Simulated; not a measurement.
# FGeH5Si: a spread of methods and bases, part 2 of 2

Gaussian basis; the settings change from run to run. The steps go on from the part before.

## (7) B97M-V/def2-mTZVPP

Set apart from the defaults: unrestricted orbitals.

The input, in.yaml:

```yaml
crystal:
  periodic: [false, false, false]
  atoms:
    - {symbol: F, position_ang: [-2.004373, 1.117371, -0.231059]}
    - {symbol: Ge, position_ang: [-0.457342, 0.603470, -0.870639]}
    - {symbol: Si, position_ang: [0.596014, -0.672235, 0.846599]}
    - {symbol: H, position_ang: [-0.786703, -0.198712, -2.142386]}
    - {symbol: H, position_ang: [0.284002, 1.901037, -1.239474]}
    - {symbol: H, position_ang: [0.791964, 0.176125, 2.048854]}
    - {symbol: H, position_ang: [1.916964, -1.138618, 0.347730]}
    - {symbol: H, position_ang: [-0.248228, -1.845437, 1.184776]}
basis:
  gaussian: {orbitals: def2-mTZVPP}
magnetization: {spin_polarized: true, initial_magnetization: 0}
hamiltonian: {xc: {name: B97M-V}}
output: {forces: true}
```

Run with:

```bash
$ dft run in.yaml --threads 2 --pin off --events-out ev --progress --plain --max-ram 32768MiB --backend cpu
```

Output, shortened:

```text
Functional definition: B97M-V
  name "B97M-V"
  cite "Mardirossian & Head-Gordon, J. Chem. Phys. 142, 074111 (2015) doi:10.1063/1.4907719"
  cite "Becke, J. Chem. Phys. 107, 8554 (1997) doi:10.1063/1.475007"
  cite "Vydrov & Van Voorhis, J. Chem. Phys. 133, 244103 (2010) doi:10.1063/1.3521275"
  # Of w^i u^j: cxij and so on, Table III.
[...]
  gx(w, u) = cx00 + cx01*u + cx02*u^2 + (cx10 + cx11*u)*w
  gss(w, u) = css00 + css02*u^2 + css10*w + (css32*w^3 + css42*w^4)*u^2
  gos(w, u) = cos00 + cos01*u + cos03*u^3 + cos10*w + cos32*w^3*u^2
[...]
      + integral(e_c_pw_mod_opposite_spin*gos(b97_w_opposite, b97_u_opposite)) + vv10(b, c)
1029 factors; their error is unknown
[...]
mean field -67182.68660101 eV, -2468.9181945264 hartree, gradient 1.9e-5 eV, S^2 0.000000; 0 other end points of the search recorded, 0 dependent functions left out
[...]
reference -67182.68665857 eV, -2468.9181966419 hartree; 30, 30 occupied and 82, 82 virtual orbitals, 1029 factors
Total energy: -67182.68665857 eV, -2468.9181966419 hartree
Atom 0 at    -2.004373     1.117371    -0.231059 Å, force    -0.009084     0.000335     0.010297 eV/Å
Atom 1 at    -0.457342     0.603470    -0.870639 Å, force    -0.003612     0.024167    -0.051881 eV/Å
Atom 2 at     0.596014    -0.672235     0.846599 Å, force    -0.005513    -0.001093     0.009290 eV/Å
Atom 3 at    -0.786703    -0.198712    -2.142386 Å, force     0.020510     0.028325     0.031559 eV/Å
Atom 4 at     0.284002     1.901037    -1.239474 Å, force    -0.016288    -0.044296     0.000180 eV/Å
Atom 5 at     0.791964     0.176125     2.048854 Å, force     0.001924    -0.061087    -0.045710 eV/Å
Atom 6 at     1.916964    -1.138618     0.347730 Å, force    -0.046619     0.004803     0.045223 eV/Å
Atom 7 at    -0.248228    -1.845437     1.184776 Å, force     0.058682     0.048846     0.001042 eV/Å
Dipole moment:     0.409914    -0.172153    -0.085789 e Å
```

Wall time 8 s (2 threads of AMD EPYC 7R13, shared host).

Largest force 0.076 eV/Å, dipole 2.17 D, ⟨S²⟩ 0.000.

## (8) SPW92/aug-cc-pVTZ

in.yaml: that of step 7 with these lines changed.

```diff
@@ -12,5 +12,3 @@
 basis:
-  gaussian: {orbitals: def2-mTZVPP}
-magnetization: {spin_polarized: true, initial_magnetization: 0}
-hamiltonian: {xc: {name: B97M-V}}
-output: {forces: true}
+  gaussian: {orbitals: aug-cc-pVTZ}
+hamiltonian: {xc: {name: SPW92}}
```

The command is unchanged.

Output:

```text
Functional definition: SPW92
  name "SPW92"
  cite "Dirac, Proc. Camb. Phil. Soc. 26, 376 (1930) doi:10.1017/S0305004100016108"
  cite "Slater, Phys. Rev. 81, 385 (1951) doi:10.1103/PhysRev.81.385"
  cite "Perdew & Wang, Phys. Rev. B 45, 13244 (1992) doi:10.1103/PhysRevB.45.13244"
  exchange = slater_x
  correlation = pw_c
1295 factors; their error is unknown
mean field evaluation 1: about -67058.2556 eV, gradient 4.3e1 eV
mean field evaluation 2: about -67048.2080 eV, gradient 9.6e1 eV
mean field evaluation 4: about -67061.3005 eV, gradient 4.1e0 eV
mean field evaluation 8: about -67061.3027 eV, gradient 1.8e-1 eV
mean field evaluation 16: about -67061.3027 eV, gradient 2.4e-5 eV
mean field -67061.30270242 eV, -2464.4574185302 hartree, gradient 2.4e-5 eV, S^2 0.000000; 0 other end points of the search recorded, 0 dependent functions left out
reference -67061.30276697 eV, -2464.4574209026 hartree; 30, 30 occupied and 240, 240 virtual orbitals, 1295 factors
Total energy: -67061.30276697 eV, -2464.4574209026 hartree
```

It took 2.5 s on 2 threads of AMD EPYC 7R13, shared host.

## (9) wB97X-V/aug-pcseg-2

This run has unrestricted orbitals, coordinates scaled by 1.25, density fitting with def2-universal-jkfit.

The input, in.yaml:

```yaml
crystal:
  periodic: [false, false, false]
  atoms:
    - {symbol: F, position_ang: [-2.505466, 1.396713, -0.288823]}
    - {symbol: Ge, position_ang: [-0.571677, 0.754338, -1.088299]}
    - {symbol: Si, position_ang: [0.745018, -0.840294, 1.058248]}
    - {symbol: H, position_ang: [-0.983379, -0.248389, -2.677983]}
    - {symbol: H, position_ang: [0.355003, 2.376296, -1.549343]}
    - {symbol: H, position_ang: [0.989956, 0.220156, 2.561067]}
    - {symbol: H, position_ang: [2.396205, -1.423273, 0.434662]}
    - {symbol: H, position_ang: [-0.310285, -2.306796, 1.480971]}
basis:
  gaussian: {orbitals: aug-pcseg-2, fitting: {mean_field: def2-universal-jkfit}}
magnetization: {spin_polarized: true, initial_magnetization: 0}
hamiltonian: {xc: {name: wB97X-V}}
```

Same command.

Output, shortened:

```text
Functional definition: wB97X-V
  name "wB97X-V"
  cite "Mardirossian & Head-Gordon, Phys. Chem. Chem. Phys. 16, 9904 (2014) doi:10.1039/C3CP54374A"
  cite "Becke, J. Chem. Phys. 107, 8554 (1997) doi:10.1063/1.475007"
  cite "Vydrov & Van Voorhis, J. Chem. Phys. 133, 244103 (2010) doi:10.1063/1.3521275"
[...]
      + integral(e_c_pw_opposite_spin*poly(b97_u_opposite, cos0, cos1)) + vv10(b, c)
561 factors; integrals over basis functions are off by at most 1.4e0 eV
561 factors; integrals over basis functions are off by at most 6.2e-3 eV
[...]
mean field -67184.00029983 eV, -2468.9664720676 hartree, gradient 2.0e-5 eV, S^2 0.000000; 1 other end points of the search recorded, 0 dependent functions left out
reference -67184.00029589 eV, -2468.9664719229 hartree; 30, 30 occupied and 240, 240 virtual orbitals, 561 factors
Total energy: -67184.00029589 eV, -2468.9664719229 hartree
```

Wall time 24 s (2 threads of AMD EPYC 7R13, shared host); peak memory 1.1 GiB.

⟨S²⟩ 0.000.

## (10) LC-wPBE/def2-SVP

Options: atoms shaken by 0.08 Å.

The input, in.yaml:

```yaml
crystal:
  periodic: [false, false, false]
  atoms:
    - {symbol: F, position_ang: [-2.032445, 1.062049, -0.205947]}
    - {symbol: Ge, position_ang: [-0.620456, 0.478492, -0.870576]}
    - {symbol: Si, position_ang: [0.589341, -0.621523, 0.755552]}
    - {symbol: H, position_ang: [-0.859326, -0.311707, -2.126193]}
    - {symbol: H, position_ang: [0.310598, 1.939006, -1.162483]}
    - {symbol: H, position_ang: [0.850852, 0.098218, 2.080976]}
    - {symbol: H, position_ang: [1.988062, -1.141794, 0.364976]}
    - {symbol: H, position_ang: [-0.170011, -1.715078, 1.324287]}
basis:
  gaussian: {orbitals: def2-SVP}
hamiltonian: {xc: {name: LC-wPBE}}
output: {forces: true}
```

Same command.

Output, shortened:

```text
Functional definition: LC-wPBE
  name "LC-wPBE"
  cite "Vydrov & Scuseria, J. Chem. Phys. 125, 234109 (2006) doi:10.1063/1.2409292"
  cite "Heyd & Scuseria, J. Chem. Phys. 120, 7274 (2004) doi:10.1063/1.1668634"
  cite "Ernzerhof & Perdew, J. Chem. Phys. 109, 3313 (1998) doi:10.1063/1.476928"
  cite "Perdew, Burke & Ernzerhof, Phys. Rev. Lett. 77, 3865 (1996) doi:10.1103/PhysRevLett.77.3865"
  parent pbe
[...]
985 factors; their error is unknown
313 factors; integrals over basis functions are off by at most 1.9e-5 eV
[...]
mean field -67170.98311671 eV, -2468.4880994113 hartree, gradient 4.5e-5 eV, S^2 0.000000; 0 other end points of the search recorded, 0 dependent functions left out
[...]
reference -67170.98311671 eV, -2468.4880994115 hartree; 30, 30 occupied and 59, 59 virtual orbitals, 985 factors
Total energy: -67170.98311671 eV, -2468.4880994115 hartree
Atom 0 at    -2.032445     1.062049    -0.205947 Å, force    -2.343319     0.641154     0.910855 eV/Å
Atom 1 at    -0.620456     0.478492    -0.870576 Å, force     3.896287     2.220063    -1.226673 eV/Å
Atom 2 at     0.589341    -0.621523     0.755552 Å, force     1.675816    -0.291580     1.660129 eV/Å
Atom 3 at    -0.859326    -0.311707    -2.126193 Å, force    -0.266472    -0.142631    -0.362159 eV/Å
Atom 4 at     0.310598     1.939006    -1.162483 Å, force    -1.375475    -2.104738     0.129388 eV/Å
Atom 5 at     0.850852     0.098218     2.080976 Å, force    -0.150622     0.301096    -0.863389 eV/Å
Atom 6 at     1.988062    -1.141794     0.364976 Å, force    -0.899819     0.326234    -0.174737 eV/Å
Atom 7 at    -0.170011    -1.715078     1.324287 Å, force    -0.536394    -0.949598    -0.073414 eV/Å
Dipole moment:     0.173723    -0.206256    -0.227096 e Å
```

It took 1.4 s on 2 threads of AMD EPYC 7R13, shared host.

Largest force 4.649 eV/Å, dipole 1.69 D.

## (11) The runs in one table

```
              level  charge  multiplicity  geometry  functions  energy (eV)    time
       BHLYP/6-31G*       0             3   relaxed         79   -67178.845   1.1 s
      RPBE/def2-SVP       0             1    shaken         89   -67177.920  0.81 s
  B3LYP/aug-cc-pVDZ      -1             2   relaxed        131   -67195.931    35 s
     B97/def2-TZVPP       0             1   relaxed        191   -67191.851   3.2 s
  wB97M-V/def2-SVPD       0             3    shaken        125   -67169.934    36 s
 B97M-V/def2-mTZVPP       0             1   relaxed        112   -67182.687     8 s
  SPW92/aug-cc-pVTZ       0             1   relaxed        270   -67061.303   2.5 s
wB97X-V/aug-pcseg-2       0             1    scaled        270   -67184.000    24 s
   LC-wPBE/def2-SVP       0             1    shaken         89   -67170.983   1.4 s
```

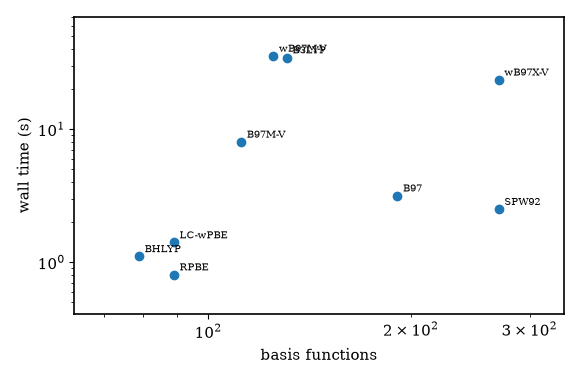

Wall time against the number of basis functions (shared host).

## (12) Results

This closing draws on all 2 parts.

```
                                         quantity                    value
                                             runs                        9
                                         quickest    RPBE/def2-SVP, 0.81 s
                                          slowest  wB97M-V/def2-SVPD, 36 s
spread of total energies, same state and geometry                 130.5 eV
                  dipole, same state and geometry           2.17 to 2.17 D
```

wB97M-V/def2-SVPD took 44 times as long as RPBE/def2-SVP. The jobs differ in tasks and options as well as level. The totals spread over 131 eV; they can't be compared across methods or bases. At the PBE0-D4/def2-TZVP geometry and in the same state, runs without warnings or point charges leave forces up to 0.41 eV/Å (B97/def2-TZVPP), against 4.6 eV/Å where the atoms were moved.
